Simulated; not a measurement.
# λ, α²F and ρ(T) of LuAl2 (Fd-3m)

Aim: how strongly do electrons couple to phonons in LuAl2 (Fd-3m), and what resistivity does that give?

Method: DFT PBEsol, scalar-relativistic, plane waves, PAW.

The experiments to compare with:

“Strongly hybridized electronic structure of YbAl2: An angle-resolved photoemission study” (2012, arxiv:1210.7296) quotes from earlier work for LuAl2 (literature value for the reference compound): Sommerfeld coefficient γ (electronic specific heat coefficient, per mol formula unit) 5.7 mJ/(mol K²).

## Step 1: The starting structure

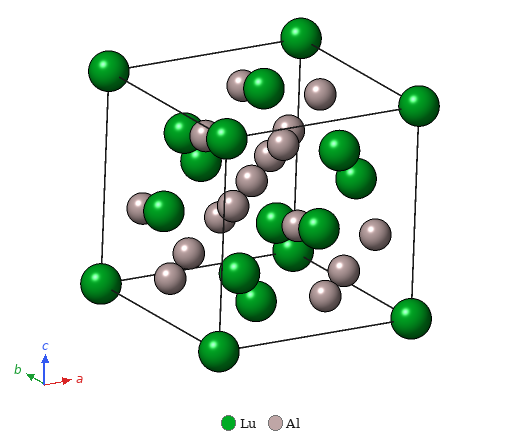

Start, viewed slightly off an axis; lutetium green, aluminium light grey. This picture shows the conventional cell, with its axes. Some periodic images of atoms are drawn too.

## Step 2: Relaxation

Lattice constant and positions set the bands and the force constants, so the cell is relaxed first.

The input, input.yaml:

```yaml
crystal:
  lattice:
    - [0.0, 3.8561654466, 3.8561654466]
    - [3.8561654466, 0.0, 3.8561654466]
    - [3.8561654466, 3.8561654466, 0.0]
  atoms:
    - { symbol: Lu, position: [0.5, 0.5, 0.5] }
    - { symbol: Lu, position: [0.75, 0.75, 0.75] }
    - { symbol: Al, position: [0.125, 0.125, 0.125] }
    - { symbol: Al, position: [0.625, 0.125, 0.125] }
    - { symbol: Al, position: [0.125, 0.625, 0.125] }
    - { symbol: Al, position: [0.125, 0.125, 0.625] }
kpoints:
  mp_grid: { grid: [6, 6, 6] }
hamiltonian:
  xc: pbesol
scf:
  occupations: { method: gaussian, width: 0.1 }
output:
  forces: true
  stress: true
  eigenvalues: true
relax:
  adjacent_minimum: "off"
  f_tol: 0.005
  max_steps: 80
  cell: { stress_tol: 0.05 }
```

Run with:

```bash
> dft run input.yaml --threads 16 --pin off --max-ram 61440MiB --backend cuda --events-out ev --progress --plain --runs-dir out
```

Numbers of over 12 decimals in the logs are rounded to 6 here.

Log:

```text
Engine: dft, aarch64-unknown-linux-gnu
Pseudopotentials: kind: paw
Pseudopotential: Lu, paw, valence charge 25, recommended cutoff 420 eV (normal), Lu.paw
Pseudopotential: Al, paw, valence charge 3, recommended cutoff 420 eV (normal), Al.paw
Functional definition: PBEsol
  exchange = pbesol_x
  correlation = pbesol_c
[...]
Crystal: 6 atoms, lattice volume = 114.682 Å³
Basis set: ecut = 420 eV, 2229 PW (Γ), exchange–correlation on 80×80×80 points (8 copies of the dense FFT grid, shifted against one another)
Bands: 38, of which v1, the nominal top of the filled ones, is band 31 counted from 1 (30 counted from 0)
Symmetry: 48 space group operations
Space group: Fd-3m (ITA 227), of the structure as read, at distance tolerance 4.9e-5 Å
k-points: 16 of 216
Non-local potential: Lu, projectors of the file, l = 0: 3, l = 1: 2, l = 2: 2, l = 3: 3
Non-local potential: Al, projectors of the file, l = 0: 2, l = 1: 2, l = 2: 1
PAW form: soft (Blöchl's): semilocal exchange-correlation on the pseudo side does not see the compensation charge
PAW frozen core: Lu, regenerated for the run's functional, and the local potential with it (the file was generated under x = pbe(κ = 0.804, μ = 0.219515), c = pbe(β = 0.066725))
PAW frozen core: Al, regenerated for the run's functional, and the local potential with it (the file was generated under x = pbe(κ = 0.804, μ = 0.219515), c = pbe(β = 0.066725))
PAW one-centre angular grid: Lu, 590 points (default); XC on 64 Gauss nodes
PAW one-centre angular grid: Al, 110 points (default); XC on 64 Gauss nodes
Initial density: superposition of atomic densities (neutral atoms: chi_scale 0, normalization atom), corrected by the library's trained network
Initial wavefunctions: pseudopotential atomic-orbital guess
[...]
Functional: x = pbesol(κ = 0.804, μ = 0.123457), c = pbesol(β = 0.046)
SCF iter   1: F=—  HF=-31324.142972 eV  |F-HF|=—  |Δ(HF+E_count)|=         —  Δρ=1.52e-3  dr2=2.13e-3  ethr=1.77e-3  ⟨swp⟩=9.1  Hψ=3254  notcnv=0
preconditioner: auto → Kerker (q_TF=auto, 2.462 Å⁻¹)  [metal: Δε(μ)=0.017 eV  Ē_g=6.418 eV  σ=0.100 eV  W_gap=0.09  n_scr=26 (ndim 8)  ℏωp=23.5 eV  f_vac=0.000  D(μ)=3.48/eV (n_scr^D=26)]
SCF iter   2: F=—  HF=-31324.140338 eV  |F-HF|=—  |Δ(HF+E_count)|=   2.63e-3  Δρ=9.77e-4  dr2=9.49e-4  ethr=3.43e-6  ⟨swp⟩=3.1  Hψ=1655  notcnv=0  defer=3
[...]
SCF iter   7: F=-31324.140048 eV  HF=-31324.140048 eV  |F-HF|=5.53e-9  |Δ(HF+E_count)|=   2.09e-8  Δρ=2.91e-6  dr2=7.01e-9  ethr=5.75e-11  ⟨swp⟩=6.0  Hψ=2933  notcnv=0
SCF 1 converged in 7 iterations: F = -31324.140048 eV  dr2 = 7.01e-9
  greatest PAW one-centre occupation: 0.998 electrons in one spin orbital (limit 2), on the Lu atom at site 1 (counted from 0), in its partial waves of l = 0
relax step   1: F+E_penalty+E_count = -31324.14004809 eV  Δ(F+E_penalty+E_count) = +0.000e0 eV  max|allowed force component| = 5.975e-18 eV/Å  Δτ_max = 0.0000 Å  P = -1.327 GPa  Ω = 114.682 Å³  (7 SCF iters, dr2 threshold 1.00e-7 eV, accepted)
[...]
Crystal: 6 atoms, lattice volume = 112.114 Å³
Basis set: ecut = 420 eV, 2133 PW (Γ), exchange–correlation on 80×80×80 points (8 copies of the dense FFT grid, shifted against one another)
[...]
iter 1 solved again at ethr=9.38e-7 eV; its pass at ethr=3.10e-3 eV (dr2=5.81e-4 eV) is discarded
SCF iter   1: F=—  HF=-31324.147118 eV  |F-HF|=—  |Δ(HF+E_count)|=         —  Δρ=9.14e-4  dr2=5.51e-4  ethr=9.38e-7  ⟨swp⟩=3.6  Hψ=4189  notcnv=0
preconditioner: auto → Kerker (q_TF=auto, 2.472 Å⁻¹)  [metal: Δε(μ)=0.013 eV  Ē_g=11.048 eV  σ=0.100 eV  W_gap=0.07  n_scr=26 (ndim 8)  ℏωp=26.7 eV  f_vac=0.000  D(μ)=3.58/eV (n_scr^D=26)]
SCF iter   2: F=—  HF=-31324.146807 eV  |F-HF|=—  |Δ(HF+E_count)|=   3.11e-4  Δρ=2.94e-4  dr2=1.49e-4  ethr=8.89e-7  ⟨swp⟩=3.0  Hψ=1275  notcnv=0
[...]
SCF iter   6: F=-31324.146611 eV  HF=-31324.146611 eV  |F-HF|=4.47e-8  |Δ(HF+E_count)|=   6.96e-7  Δρ=8.24e-6  dr2=5.77e-8  ethr=9.68e-10  ⟨swp⟩=9.1  Hψ=3810  notcnv=0
SCF 2 converged in 6 iterations: F = -31324.146611 eV  dr2 = 5.77e-8
relax step   2: F+E_penalty+E_count = -31324.14661077 eV  Δ(F+E_penalty+E_count) = -6.563e-3 eV  max|allowed force component| = 3.527e-17 eV/Å  Δτ_max = 0.0000 Å  P = +0.658 GPa  Ω = 112.114 Å³  energy of the carried Pulay correction = +8.985e-4 eV  (6 SCF iters, dr2 threshold 6.00e-7 eV, accepted)
[...]
Crystal: 6 atoms, lattice volume = 112.952 Å³
[...]
iter 1 solved again at ethr=6.54e-7 eV; its pass at ethr=3.10e-3 eV (dr2=4.06e-4 eV) is discarded
[...]
SCF iter   5: F=-31324.147986 eV  HF=-31324.147986 eV  |F-HF|=8.34e-8  |Δ(HF+E_count)|=   1.43e-6  Δρ=1.07e-5  dr2=1.20e-7  ethr=9.68e-10  ⟨swp⟩=7.1  Hψ=3973  notcnv=0
SCF 3 converged in 5 iterations: F = -31324.147986 eV  dr2 = 1.20e-7
relax step   3: F+E_penalty+E_count = -31324.14798608 eV  Δ(F+E_penalty+E_count) = -1.375e-3 eV  max|allowed force component| = 1.581e-17 eV/Å  Δτ_max = 0.0000 Å  P = -0.014 GPa  Ω = 112.952 Å³  energy of the carried Pulay correction = +6.031e-4 eV  (5 SCF iters, dr2 threshold 6.00e-7 eV, accepted)
[...]
iter 1 solved again at ethr=2.72e-8 eV; its pass at ethr=3.10e-3 eV (dr2=1.69e-5 eV) is discarded
SCF iter   1: F=—  HF=-31324.147516 eV  |F-HF|=—  |Δ(HF+E_count)|=         —  Δρ=1.80e-5  dr2=1.07e-7  ethr=2.72e-8  ⟨swp⟩=5.5  Hψ=6063  notcnv=0
[...]
SCF iter   2: F=—  HF=-31324.147373 eV  |F-HF|=—  |Δ(HF+E_count)|=   1.44e-4  Δρ=1.21e-5  dr2=1.21e-7  ethr=1.73e-10  ⟨swp⟩=3.2  Hψ=1597  notcnv=0
SCF iter   3: F=—  HF=-31324.147372 eV  |F-HF|=—  |Δ(HF+E_count)|=   4.57e-8  Δρ=7.75e-6  dr2=3.92e-8  ethr=1.73e-10  ⟨swp⟩=2.4  Hψ=1181  notcnv=0
SCF iter   4: F=—  HF=-31324.147372 eV  |F-HF|=—  |Δ(HF+E_count)|=   1.12e-8  Δρ=1.40e-6  dr2=2.04e-9  ethr=6.32e-11  ⟨swp⟩=2.0  Hψ=978  notcnv=0
SCF iter   5: F=—  HF=-31324.147372 eV  |F-HF|=—  |Δ(HF+E_count)|=  7.60e-10  Δρ=4.67e-7  dr2=2.59e-10  ethr=3.28e-12  ⟨swp⟩=2.8  Hψ=1057  notcnv=0
SCF iter   6: F=-31324.147372 eV  HF=-31324.147372 eV  |F-HF|=1.46e-11  |Δ(HF+E_count)|=  9.82e-11  Δρ=9.69e-8  dr2=8.13e-12  ethr=1.00e-12  ⟨swp⟩=7.9  Hψ=3493  notcnv=0
SCF 4 converged in 6 iterations: F = -31324.147372 eV  dr2 = 8.13e-12
relax step   4: F+E_penalty+E_count = -31324.14737247 eV  Δ(F+E_penalty+E_count) = +6.136e-4 eV  max|allowed force component| = 1.484e-17 eV/Å  Δτ_max = 0.0000 Å  P = -0.022 GPa  Ω = 112.952 Å³  stress off target by 2.20e-2 GPa  SCF on the basis re-selected at this cell (its energy is not comparable with the rows above)  (6 SCF iters)
basis re-selected at this cell: Δ(F+E_penalty+E_count) = +6.136e-4 eV, ΔP = -0.008 GPa vs the last step (what re-selecting the basis moved, of the pressure what is left beyond the Pulay correction that the steps carried, after the strain that the cell walked since its last selection, with what the two solves' SCF thresholds leave and, on support functions, any second-order correction that the steps lacked; it is no m [...]
SCF converged after 6 iterations
Free energy (F): -31324.147372 eV
Harris-Foulkes:  -31324.147372 eV  (|F-HF|=1.46e-11)
Internal energy: -31324.129645 eV  (E = F + TS)
E sigma→0 (E₀):  -31324.138509 eV
Entropy (-TS):   -0.017728 eV (-2.955 meV/atom)
Fermi energy:    11.509490 eV
--- Per-component energies (eV) ---
  E_band       = -18.222585
  E_kinetic    = 936.171899
  E_local      = -15938.190915  (includes V_loc(G=0)·N_el)
  E_nonlocal   = 1203.806812
  E_hartree    = 6865.790117
  E_xc         = -593.523933
  E_vxc        = -635.494003  (∫ρ·V_xc dr)
  E_paw        = -16329.880884  (= ΣΔE_a)
  E_vpaw       = 683.903075  (= ΣTr[D̂ρ^β])
  E_aug_tail   = 0.000056  (compensation charges beyond the density's cutoff)
  E_ewald      = -7470.763688
  E_core_change = 2.460891  (= ΣΔE_core)
  E_smearing   = -0.017728  (= −TS)
  E_closure    = -0.000000  (closes the sum)
  Σ components = -31324.147372   (vs F -31324.147372, Δ=0.00e0)
--- Forces (eV/Å), atoms counted from 1 ---
  atom   1  Lu     0.00000000     0.00000000    -0.00000000
  atom   2  Lu    -0.00000000    -0.00000000     0.00000000
  atom   3  Al    -0.00000000    -0.00000000    -0.00000000
  atom   4  Al    -0.00000000     0.00000000     0.00000000
  atom   5  Al     0.00000000    -0.00000000    -0.00000000
  atom   6  Al    -0.00000000    -0.00000000    -0.00000000
  max |Σ_I F_I| component: 5.78e-18 eV/Å
--- Stress (GPa, compression-positive) ---
       -0.021956      -0.000000      -0.000000
       -0.000000      -0.021956      -0.000000
       -0.000000      -0.000000      -0.021956
  P = ⅓ Tr σ = -0.0220 GPa (-0.220 kbar)
--- Band table (eV; the first three rows and the last of 16) ---
  k-point 0: bands = [... 27 lower, 9.0386, 9.0386, 9.0386, 9.5418, 9.5418, 11.3679, 14.1578, 14.1578, ... 3 higher]
  k-point 1: bands = [... 27 lower, 9.3081, 9.3081, 10.1856, 10.1856, 10.2525, 12.3242, 13.2750, 14.2132, ... 3 higher]
  k-point 2: bands = [... 27 lower, 9.6073, 9.6073, 11.0392, 11.0392, 11.1959, 12.6007, 14.0167, 14.1922, ... 3 higher]
  k-point 15: bands = [... 27 lower, 9.0912, 10.7354, 10.7354, 12.1027, 12.1027, 12.8313, 12.8313, 14.0297, ... 3 higher]
--- Relaxed structure (3 steps of the walk, 3 accepted, 1 SCFs on fresh bases) ---
  F+E_penalty+E_count = -31324.14737247 eV   max|allowed force component| = 1.484e-17 eV/Å   (the final SCF, on the basis selected at the relaxed cell)
  cell:  # Å, volume = 112.9524 Å³
    - [0, 3.836676, 3.836676]
    - [3.836676, 0, 3.836676]
    - [3.836676, 3.836676, 0]
  atoms:
    - { symbol: Lu, position: [0.5, 0.5, 0.5] }
    - { symbol: Lu, position: [0.75, 0.75, 0.75] }
    - { symbol: Al, position: [0.125, 0.125, 0.125] }
    - { symbol: Al, position: [0.625, 0.125, 0.125] }
    - { symbol: Al, position: [0.125, 0.625, 0.125] }
    - { symbol: Al, position: [0.125, 0.125, 0.625] }
```

Elapsed: 2.5 s, on 1 × NVIDIA GB200 with 16 threads of Arm Neoverse V2, shared host; peak memory 1.1 GiB; 8.6 s of CPU time.

The steps of the relaxation:

| step | energy less that of the first step (eV) | largest force component (eV/Å) | pressure (GPa) | volume (Å³) |
| --- | --- | --- | --- | --- |
| 1 | 0.0000 | 0.0000 | -1.33 | 114.68 |
| 2 | -0.0066 | 0.0000 | 0.66 | 112.11 |
| 3 | -0.0079 | 0.0000 | -0.01 | 112.95 |
| 4* | -0.0073 | 0.0000 | -0.02 | 112.95 |

Relaxation steps marked * repeat the geometry before them on a plane-wave basis chosen anew for their cell, so energy and pressure can jump there.

Forces are held to the 48 operations that the run works with; a distortion that breaks them can't arise in this run.

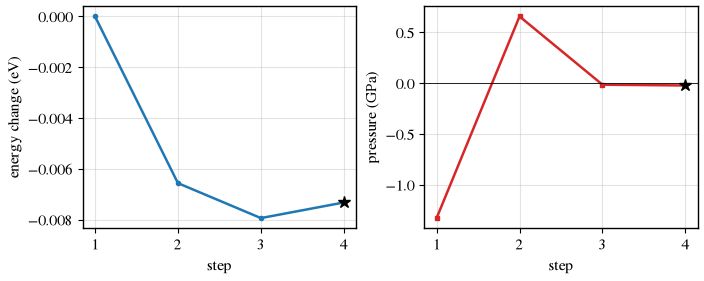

Energy and pressure along the relaxation. Stars mark steps on a basis chosen anew.

| conventional cell, symmetrised | before | after | change |
| --- | --- | --- | --- |
| a (Å) | 7.712 | 7.673 | -0.5 % |
| b (Å) | 7.712 | 7.673 | -0.5 % |
| c (Å) | 7.712 | 7.673 | -0.5 % |
| volume (Å³/atom) | 19.11 | 18.83 | -1.5 % |

The relaxed structure:

```xyz
6
Lattice="0.0000 3.8367 3.8367 3.8367 0.0000 3.8367 3.8367 3.8367 0.0000" Properties=species:S:1:pos:R:3 pbc="T T T"
Lu    3.8367    3.8367    3.8367
Lu    5.7550    5.7550    5.7550
Al    0.9592    0.9592    0.9592
Al    0.9592    2.8775    2.8775
Al    2.8775    0.9592    2.8775
Al    2.8775    2.8775    0.9592
```

This step gave:

```
pressure          : -0.02196 GPa
volume per atom   : 18.83 Å³
metallic on mesh  : yes
gap on the k-mesh : 0 eV
```

The largest force is now zero by symmetry and the largest stress component 0.022 GPa, small enough for phonons.

(Continued in part 2 of 3.)

[Logs are printed without paths, hosts, clocks, repeated set-up lines and the standing remarks that a program may print on its own settings, such as how far it seeks lower states.]

[Hosts, paths, dates, database ids (printed as entryN), source tags and the programs' standing remarks are cut or masked in the printed files.]
